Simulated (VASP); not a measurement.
# NaCl: NMR shieldings

Wanted: the shieldings and field gradients at the nuclei of NaCl. The cell is of the rock-salt type, one of the forms listed for this formula. The start is a cell from a database of measured crystal structures.

Calculated with VASP 6.6.1; PBE; plane waves and PAW (Cl, Na_pv), in the first sound run; inputs show where later runs differ.

The database entry behind the starting cell differs from later determinations by our own check (an axis about 0.4 % short against later determinations), so it need not match the best structure at ambient conditions.

### 1. The structure

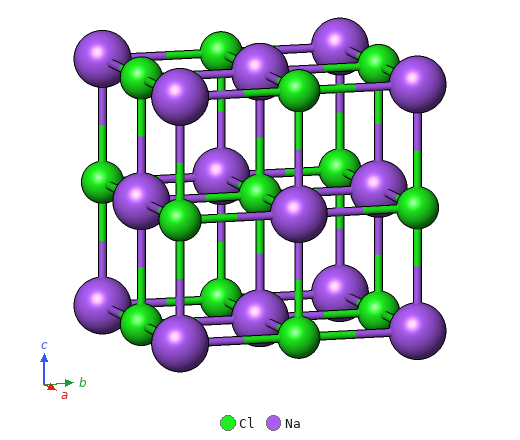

The starting structure, seen slightly off an axis (chlorine green, sodium purple). This picture shows the conventional cell, with its axes. Some periodic images of atoms are drawn too.

### 2. Ground state

A ground-state run shows first whether the cell has a gap, which the response steps need; its size sets how fine their mesh has to be.

Contents of INCAR:

```
SYSTEM = NaCl
PREC = Accurate
ENCUT = 400
EDIFF = 1E-07
NELM = 100
ISMEAR = 0
SIGMA = 0.01
LREAL = .FALSE.
ALGO = Normal
GGA = PE
NBANDS = 13
LORBIT = 11
LWAVE = .FALSE.
LCHARG = .FALSE.
KPAR = 4
```

Contents of POSCAR:

```
NaCl
1.0
    0.0000000000      2.8100000000      2.8100000000
    2.8100000000      0.0000000000      2.8100000000
    2.8100000000      2.8100000000      0.0000000000
Cl Na
1 1
Direct
    0.5000000000      0.5000000000      0.5000000000
    0.0000000000      0.0000000000      0.0000000000
```

Contents of KPOINTS:

```
Automatic mesh
0
Gamma
6 6 6
0 0 0
```

PAW data sets: Cl and Na_pv (PBE family, release 64).

Launch:

```bash
$ mpirun -np 4 vasp_std
```

Log:

```text
[banner, memory and clock lines left out]
running    4 mpi-ranks, on    1 nodes
 distrk:  each k-point on    1 cores,    4 groups
 distr:  one band on    1 cores,    1 groups

 POSCAR found type information on POSCAR ClNa
 POSCAR found :  2 types and       2 ions
 LDA part: xc-table for (Slater+PW92), standard interpolation
 POSCAR, INCAR and KPOINTS ok, starting setup
 FFT: planning ... GRIDC
 FFT: planning ... GRID_SOFT
 FFT: planning ... GRID
 WAVECAR not read
 entering main loop
       N       E                     dE             d eps       ncg     rms          rms(c)
DAV:   1     0.903416774996E+02    0.90342E+02   -0.64430E+03   424   0.880E+02
DAV:   2     0.448561767732E-01   -0.90297E+02   -0.83119E+02   464   0.248E+02
DAV:   3    -0.684963995947E+01   -0.68945E+01   -0.68533E+01   536   0.684E+01
DAV:   4    -0.696544281632E+01   -0.11580E+00   -0.11577E+00   466   0.975E+00
DAV:   5    -0.696812457846E+01   -0.26818E-02   -0.26816E-02   526   0.150E+00    0.212E+00
DAV:   6    -0.677797446701E+01    0.19015E+00   -0.33250E-01   481   0.350E+00    0.159E+00
DAV:   7    -0.676630305755E+01    0.11671E-01   -0.83241E-02   553   0.173E+00    0.109E+00
DAV:   8    -0.677183675061E+01   -0.55337E-02   -0.10013E-02   431   0.897E-01    0.286E-01
DAV:   9    -0.677173961852E+01    0.97132E-04   -0.20458E-04   521   0.118E-01    0.161E-01
DAV:  10    -0.677186553675E+01   -0.12592E-03   -0.31095E-04   441   0.143E-01    0.576E-02
DAV:  11    -0.677185710450E+01    0.84322E-05   -0.15558E-05   521   0.377E-02    0.151E-02
DAV:  12    -0.677185676458E+01    0.33993E-06   -0.21978E-06   441   0.143E-02    0.115E-03
DAV:  13    -0.677185716106E+01   -0.39648E-06   -0.26080E-07   461   0.359E-03    0.241E-03
DAV:  14    -0.677185690118E+01    0.25988E-06   -0.27974E-08   288   0.987E-04    0.366E-04
DAV:  15    -0.677185688861E+01    0.12574E-07   -0.15589E-09   253   0.409E-04
   1 F= -.67718569E+01 E0= -.67718569E+01  d E =-.387259E-39
```

Elapsed: 4 s, on 4 MPI ranks of AMD EPYC 7R43, shared host; peak memory 0.45 GiB; 12 s of CPU time.

The logs omit lines about the potential files and the build; timing stands in the text.

OUTCAR, selected parts (step 2):

```text
ion  position               nearest neighbor table
   1  0.500  0.500  0.500-
   2  0.000  0.000  0.000-

  LATTYP: Found a face centered cubic cell.
 ALAT       =     5.6200000000

 Subroutine GETGRP returns: Found 48 space group operations
 (whereof 48 operations were pure point group operations)

The static configuration has the point symmetry O_h .

 Found     16 irreducible k-points:

   k-points           NKPTS =     16   k-points in BZ     NKDIM =     16   number of bands    NBANDS=     13

   dimension x,y,z NGX =    28 NGY =   28 NGZ =   28
   dimension x,y,z NGXF=    56 NGYF=   56 NGZF=   56

   ENCUT  =  400.0 eV  29.40 Ry    5.42 a.u.   6.48  6.48  6.48*2*pi/ulx,y,z

   NELECT =      14.0000    total number of electrons

 k-points in reciprocal lattice and weights: Automatic mesh
   0.00000000  0.00000000  0.00000000       0.005
   0.16666667  0.00000000  0.00000000       0.037
   0.33333333  0.00000000  0.00000000       0.037
   0.50000000  0.00000000  0.00000000       0.019
   0.16666667  0.16666667  0.00000000       0.028
   0.33333333  0.16666667  0.00000000       0.111
   0.50000000  0.16666667  0.00000000       0.111
  -0.33333333  0.16666667  0.00000000       0.111
  -0.16666667  0.16666667  0.00000000       0.056
[...]
-0.33333333  0.33333333  0.16666667       0.111
  -0.33333333  0.50000000  0.16666667       0.056

 average (electrostatic) potential at core
       1 -93.4828       2 -47.2796

 E-fermi :  -0.5786

 k-point     1 :       0.0000    0.0000    0.0000
  band No.  band energies     occupation
    ...
      3     -21.4642      2.00000
      4     -13.3541      2.00000
      5      -0.6687      2.00000
      6      -0.6687      2.00000
      7      -0.6687      2.00000
      8       4.4764      0.00000
      9      10.4600      0.00000
     10      10.4600      0.00000
     11      10.4600      0.00000
     12      12.6363      0.00000
    ...

 k-point     2 :       0.1667    0.0000    0.0000
  band No.  band energies     occupation
    ...
      3     -21.4647      2.00000
      4     -13.2710      2.00000
      5      -1.2791      2.00000
      6      -0.7393      2.00000
      7      -0.7393      2.00000
      8       5.2958      0.00000
      9       9.6739      0.00000
     10      10.7464      0.00000
     11      10.7464      0.00000
     12      12.3176      0.00000
    ...

 k-point     3 :       0.3333    0.0000    0.0000
  band No.  band energies     occupation
    ...
      3     -21.4658      2.00000
      4     -13.0972      2.00000
      5      -2.2246      2.00000
      6      -0.8739      2.00000
      7      -0.8739      2.00000
      8       6.4117      0.00000
      9       9.4634      0.00000
     10      10.5605      0.00000
     11      10.5605      0.00000
     12      13.4156      0.00000
    ...

  Total        0.2382923      0.2382923      0.2382923      0.0000000      0.0000000     -0.0000000
  in kB        8.6034300      8.6034300      8.6034300      0.0000000      0.0000000     -0.0000000
  external PRESSURE =       8.6034300 kB  Pullay stress =       0.0000000 kB

  energy-cutoff  :      400.00
  volume of cell :       44.38
      direct lattice vectors                 reciprocal lattice vectors
     0.000000000  2.810000000  2.810000000    -0.177935943  0.177935943  0.177935943
     2.810000000  0.000000000  2.810000000     0.177935943 -0.177935943  0.177935943
     2.810000000  2.810000000  0.000000000     0.177935943  0.177935943 -0.177935943

 POSITION                                       TOTAL-FORCE (eV/Angst)
 -----------------------------------------------------------------------------------
      2.81000      2.81000      2.81000        -0.000000      0.000000     -0.000000
      0.00000      0.00000      0.00000         0.000000      0.000000      0.000000
 -----------------------------------------------------------------------------------
    total drift:                                0.000000      0.000000      0.000000

  FREE ENERGIE OF THE ION-ELECTRON SYSTEM (eV)
  ---------------------------------------------------
  free  energy   TOTEN  =        -6.7718568886 eV

  energy  without entropy=       -6.7718568886  energy(sigma->0) =       -6.77185689

 total charge
# of ion       s       p       d       tot
------------------------------------------
    1        1.588   3.585   0.000   5.173
    2        0.043   5.980   0.000   6.023
--------------------------------------------------
tot          1.631   9.564   0.000  11.196

[... 3 further parts left out ...]
```

The gap is read on the k-mesh alone, so it is an upper bound where the band edges lie off the mesh.

Numbers from this step:

| Item | Value |
| --- | --- |
| free energy (TOTEN) | -6.772 eV |
| Fermi energy | -0.5786 eV |
| pressure | 0.8603 GPa |
| gap on the k-mesh | 5.145 eV |
| least direct gap on the k-mesh | 5.145 eV |

The cell has a gap of 5.15 eV on this mesh.

[end of part 1 of 3]

[Lines on the potential files, build, host, timing and source positions are cut from VASP's logs without a mark.]

[Logs are printed without paths, hosts, clocks, repeated set-up lines and the standing remarks that a program may print on its own settings, such as how far it seeks lower states.]

[Hosts, paths, dates, database ids (printed as entryN), source tags and the programs' standing remarks are cut or masked in the printed files.]
